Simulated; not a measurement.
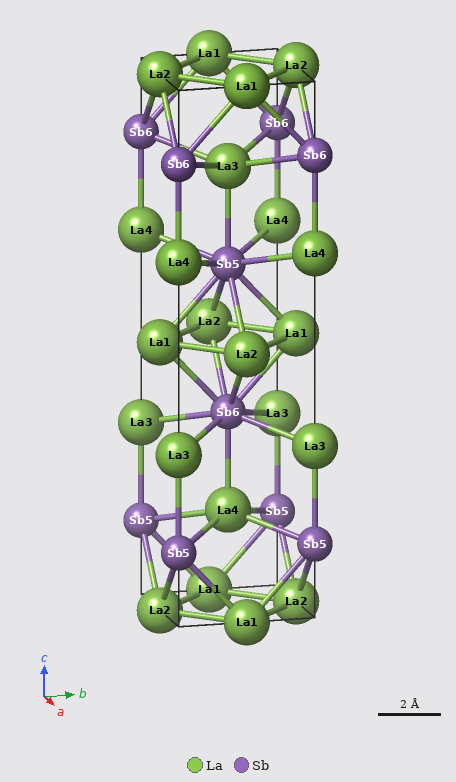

Figure 1. The structure (ball-and-stick view of the cell 2 times as large as that of the calculation, set on its symmetry axes, seen slightly off an axis; atoms are numbered from 1 in the order of the input). An atom can appear more than once, as a periodic image.

# Single-point calculation of La2Sb (charge −0.2)

- system: La2Sb (I4/mmm, 6 atoms in the cell, total charge −0.2)
- method: DFT r2SCAN, scalar-relativistic, plane waves, PAW, no spin polarisation

The structure derives from an entry of the Crystallography Open Database. Figures and captions count atoms from 1; the log counts them from 0 in places.

Input file:
```yaml
crystal:
  lattice:
    - [0.0, -4.629, 0.0]
    - [4.629, 0.0, 0.0]
    - [-2.3145, 2.3145, 9.049]
  atoms:
    - { symbol: La, position: [0.5, 0.0, 0.0] }
    - { symbol: La, position: [0.0, 0.5, 0.0] }
    - { symbol: La, position: [0.3203, 0.3203, 0.6406] }
    - { symbol: La, position: [0.6797, 0.6797, 0.3594] }
    - { symbol: Sb, position: [0.1377, 0.1377, 0.2754] }
    - { symbol: Sb, position: [0.8623, 0.8623, 0.7246] }
total_charge: -0.2
basis:
  ecutwfc: 500
  fft_grid_basis: typed
kpoints:
  mp_grid: { grid: [8, 8, 8] }
hamiltonian:
  xc: r2scan
  pseudopotentials: { kind: paw }
scf:
  occupations: { method: gaussian, width: 0.05 }
output:
  forces: true
  stress: true
  eigenvalues: true
  bader: true
  write_density: true
  volumetric_format: npy
```

Run on 2 threads of Intel Xeon @ 2.50GHz (Skylake/Cascade Lake), 189 GiB of memory available, shared host.

Command:
```bash
dft run input.yaml --threads 2 --pin off --max-ram 4096MiB --backend cpu --events-out ev --progress --plain --runs-dir out
```

What the program printed:
```
Engine: dft, x86_64-unknown-linux-gnu
Pseudopotentials: kind: paw
Pseudopotential: La, paw, valence charge 11, recommended cutoff 500 eV (meta_gga), La.paw
Pseudopotential: Sb, paw, valence charge 15, recommended cutoff 500 eV (meta_gga), Sb.paw
Functional definition: r2SCAN
  parameter k0 = 0.174
  parameter k1 = 0.065
  parameter a1 = 4.9479
  exchange = r2scan_x(k0 = k0, k1 = k1, a1 = a1)
  correlation = r2scan_c
Crystal: 6 atoms, lattice volume = 193.899 Å³
Basis set: ecut = 500 eV, 4917 PW (Γ), exchange–correlation on 144×144×288 points (64 copies of the dense FFT grid, shifted against one another)
Bands: 45, of which v1, the nominal top of the filled ones, is band 37 counted from 1 (36 counted from 0)
Symmetry: 16 space group operations
Space group: I4/mmm (ITA 139), of the structure as read, at distance tolerance 5.8e-5 Å
k-points: 59 of 512
Non-local potential: La, projectors of the file, l = 0: 3, l = 1: 2, l = 2: 2, l = 3: 3
Non-local potential: Sb, projectors of the file, l = 0: 2, l = 1: 2, l = 2: 2, l = 3: 2
PAW form: soft (Blöchl's): semilocal exchange-correlation on the pseudo side does not see the compensation charge
PAW frozen core: La, regenerated for the run's functional (the file was generated under x = pbe(κ = 0.804, μ = 0.2195149727645171), c = pbe(β = 0.06672455060314922))
PAW frozen core: Sb, regenerated for the run's functional (the file was generated under x = pbe(κ = 0.804, μ = 0.2195149727645171), c = pbe(β = 0.06672455060314922))
PAW one-centre angular grid: La, 974 points (default); XC on 160 Gauss nodes
PAW one-centre angular grid: Sb, 590 points (default); XC on 160 Gauss nodes
Initial density: superposition of atomic densities (neutral atoms scaled as one to the charged cell's electrons: chi_scale 0, normalization atom), corrected by the library's trained network
Initial wavefunctions: pseudopotential atomic-orbital guess
Functional: x = r2scan, c = r2scan; τ floored in thin density (d = 2e-4 eV/Å³)
SCF iter   1: F=—  HF=-38060.765533 eV  |F-HF|=—  |Δ(HF+E_count)|=         —  Δρ=8.55e-3  dr2=2.13e-1  dr2_τ=2.04e-2  ethr=1.77e-3  ⟨swp⟩=7.9  Hψ=12937  notcnv=0
preconditioner: auto → Kerker (q_TF=auto, 2.325 Å⁻¹)  [metal: Δε(μ)=0.004 eV  Ē_g=4.610 eV  σ=0.050 eV  W_gap=0.05  n_scr=42 (ndim 8)  ℏωp=12.6 eV  f_vac=0.000  D(μ)=7.83/eV (n_scr^D=50)]
SCF iter   2: F=—  HF=-38061.038935 eV  |F-HF|=—  |Δ(HF+E_count)|=   2.73e-1  Δρ=5.09e-3  dr2=8.39e-2  dr2_τ=1.32e-3  ethr=2.87e-4  ⟨swp⟩=4.5  Hψ=6131  notcnv=0  defer=138
SCF iter   3: F=—  HF=-38061.031762 eV  |F-HF|=—  |Δ(HF+E_count)|=   7.17e-3  Δρ=1.35e-3  dr2=9.94e-3  dr2_τ=4.10e-4  ethr=1.13e-4  ⟨swp⟩=4.8  Hψ=4752  notcnv=0  defer=138
SCF iter   4: F=—  HF=-38061.033699 eV  |F-HF|=—  |Δ(HF+E_count)|=   1.94e-3  Δρ=7.03e-4  dr2=3.56e-3  dr2_τ=5.45e-5  ethr=1.34e-5  ⟨swp⟩=3.8  Hψ=3800  notcnv=0  defer=138
SCF iter   5: F=—  HF=-38061.033944 eV  |F-HF|=—  |Δ(HF+E_count)|=   2.44e-4  Δρ=2.70e-4  dr2=4.01e-4  dr2_τ=2.93e-6  ethr=4.80e-6  ⟨swp⟩=2.5  Hψ=3338  notcnv=0  defer=140
SCF iter   6: F=—  HF=-38061.034033 eV  |F-HF|=—  |Δ(HF+E_count)|=   8.96e-5  Δρ=8.96e-5  dr2=8.58e-5  dr2_τ=4.78e-7  ethr=5.41e-7  ⟨swp⟩=2.1  Hψ=4676  notcnv=0  defer=140
SCF iter   7: F=—  HF=-38061.034118 eV  |F-HF|=—  |Δ(HF+E_count)|=   8.50e-5  Δρ=3.21e-5  dr2=1.35e-5  dr2_τ=6.72e-8  ethr=1.16e-7  ⟨swp⟩=2.0  Hψ=2845  notcnv=0  defer=140
SCF iter   8: F=—  HF=-38061.034119 eV  |F-HF|=—  |Δ(HF+E_count)|=   6.08e-7  Δρ=8.98e-6  dr2=6.63e-7  dr2_τ=6.83e-9  ethr=1.82e-8  ⟨swp⟩=2.0  Hψ=3074  notcnv=0  defer=140
SCF iter   9: F=-38061.034119 eV  HF=-38061.034119 eV  |F-HF|=4.46e-8  |Δ(HF+E_count)|=   3.17e-8  Δρ=3.54e-6  dr2=9.65e-8  dr2_τ=4.53e-10  ethr=1.35e-10  ⟨swp⟩=17.8  Hψ=17580  notcnv=0
SCF 1 converged in 9 iterations: F = -38061.034119 eV  dr2 = 9.65e-8
  greatest PAW one-centre occupation: 0.993 electrons in one spin orbital (limit 2), on the Sb atom at site 5 (counted from 0), in its partial waves of l = 2
SCF converged after 9 iterations
Free energy (F): -38061.034119 eV
Harris-Foulkes:  -38061.034119 eV  (|F-HF|=4.46e-8)
Internal energy: -38061.025192 eV  (E = F + TS)
E sigma→0 (E₀):  -38061.029655 eV
Entropy (-TS):   -0.008926 eV (-1.488 meV/atom)
Fermi energy:    11.746166 eV
--- Per-component energies (eV) ---
  E_band       = -470.825212
  E_kinetic    = 1191.694311
  E_local      = -4630.245140  (includes V_loc(G=0)·N_el)
  E_nonlocal   = 1102.787807
  E_hartree    = 1971.298108
  E_xc         = -788.413378
  E_vxc        = -853.638709  (∫ρ·V_xc dr)
  E_paw        = -30957.224496  (= ΣΔE_a)
  E_vpaw       = -1270.428785  (= ΣTr[D̂ρ^β])
  E_aug_tail   = -0.000001  (compensation charges beyond the density's cutoff)
  E_vtau       = 46.411504  (kinetic-family band-sum trace: ∫τ·v_τ [+ j·A + Jᵃ·Aᵃ] dr)
  E_ewald      = -5952.208527
  E_core_change = 1.286124  (= ΣΔE_core)
  E_smearing   = -0.008926  (= −TS)
  E_closure    = -0.000000  (closes the sum)
  E_deformation_potential = -3.784542  (in the stress; not in F)
  Σ components = -38061.034119   (vs F -38061.034119, Δ=0.00e0)
--- Forces (eV/Å), atoms counted from 1 ---
  atom   1  La     0.00000000     0.00000000     0.00000000
  atom   2  La     0.00000000     0.00000000     0.00000000
  atom   3  La     0.00000000     0.00000000     0.07491568
  atom   4  La     0.00000000     0.00000000    -0.07491568
  atom   5  Sb     0.00000000     0.00000000     0.04446821
  atom   6  Sb     0.00000000     0.00000000    -0.04446821
  max |Σ_I F_I| component: 2.17e-19 eV/Å
--- Stress (GPa, compression-positive) ---
        0.058938       0.000000       0.000000
        0.000000       0.058938       0.000000
        0.000000       0.000000       0.962878
  P = ⅓ Tr σ = 0.3603 GPa (3.603 kbar)
--- Band table (eV; the first three rows and the last of 59) ---
  k-point 0: bands = ["-22.4325", "-22.3840", "-22.2583", "-21.6760", "-17.4283", "-17.4282", "-17.4245", "-17.4209", "-17.4187", "-17.4187", "-17.4186", "-17.4186", "-17.4145", "-17.4134", "-6.3143", "-6.3143", "-5.9829", "-5.7791", "-5.7340", "-5.7340", "-5.5739", "-5.5739", "-5.3291", "-4.9813", "-4.4771", "-4.4771", "1.8074", "2.4648", "7.8470", "9.5403", "9.5494", "9.6268", "9.6268", "10.3765", "10.3765", "10.8980", "11.0362", "11.3977", "11.8398", "12.3868", "12.3868", "13.1505", "13.4041", "13.4050", "13.4846"]
  k-point 1: bands = ["-22.4316", "-22.3852", "-22.2580", "-21.6761", "-17.4283", "-17.4282", "-17.4245", "-17.4209", "-17.4188", "-17.4188", "-17.4184", "-17.4184", "-17.4145", "-17.4134", "-6.3147", "-6.3147", "-5.9904", "-5.7600", "-5.7321", "-5.7321", "-5.5754", "-5.5754", "-5.3424", "-4.9813", "-4.4772", "-4.4772", "1.8317", "2.4432", "7.8727", "9.3280", "9.5877", "9.5877", "9.7211", "10.4337", "10.4337", "10.8985", "10.9913", "11.3506", "11.9230", "12.4199", "12.4199", "13.1546", "13.3354", "13.4700", "13.4778"]
  k-point 2: bands = ["-22.4293", "-22.3881", "-22.2573", "-21.6761", "-17.4283", "-17.4282", "-17.4244", "-17.4210", "-17.4190", "-17.4190", "-17.4183", "-17.4183", "-17.4145", "-17.4134", "-6.3157", "-6.3157", "-6.0053", "-5.7272", "-5.7272", "-5.7128", "-5.5791", "-5.5791", "-5.3787", "-4.9813", "-4.4773", "-4.4773", "1.8990", "2.3825", "7.9305", "9.1808", "9.5098", "9.5098", "9.7424", "10.5560", "10.5560", "10.9000", "10.9045", "11.2913", "12.1126", "12.5198", "12.5198", "13.1135", "13.2748", "13.3794", "13.3794"]
  k-point 58: bands = ["-22.3947", "-22.3946", "-21.9650", "-21.9650", "-17.4265", "-17.4265", "-17.4225", "-17.4217", "-17.4195", "-17.4195", "-17.4172", "-17.4172", "-17.4106", "-17.4105", "-6.7907", "-6.6538", "-5.9103", "-5.9103", "-5.6975", "-5.6975", "-5.6739", "-5.6175", "-5.2278", "-5.2278", "-4.2999", "-4.1867", "2.1971", "2.5445", "8.6450", "8.8064", "8.8064", "9.5374", "9.6570", "9.6570", "10.5053", "11.5026", "11.5026", "12.0788", "12.0788", "12.8093", "13.3573", "13.4825", "13.4825", "13.6194", "13.6814"]
--- Bader charges: 6 sites ---
  site symbol  charge [e]  shift [e]
     0     La      0.5280     0.0000
     1     La      0.5280     0.0000
     2     La      1.2543     0.0000
     3     La      1.2543     0.0000
     4     Sb     -1.8824     0.0000
     5     Sb     -1.8823     0.0000
  estimated error of the sums over rays = 4.0e-4 e
```

Results in brief:

| quantity | value |
| --- | --- |
| outcome | converged |
| space group (tolerance 0.01 Å) | I4/mmm (139) |
| electrons treated | 74.200 |
| free energy | −38061.0341 eV |
| Fermi energy | 11.746 eV |
| gap on the k-point mesh | none (metallic) |
| pressure | 0.36 GPa |
| largest force (length of the vector) | 0.075 eV/Å |
| wall time | 1.9 min (CPU time 3.7 min) |
| peak memory | 1.1 GiB |

The cell is charged and computed with a neutralising background, so its energy and pressure depend on the cell and aren't those of a real crystal.
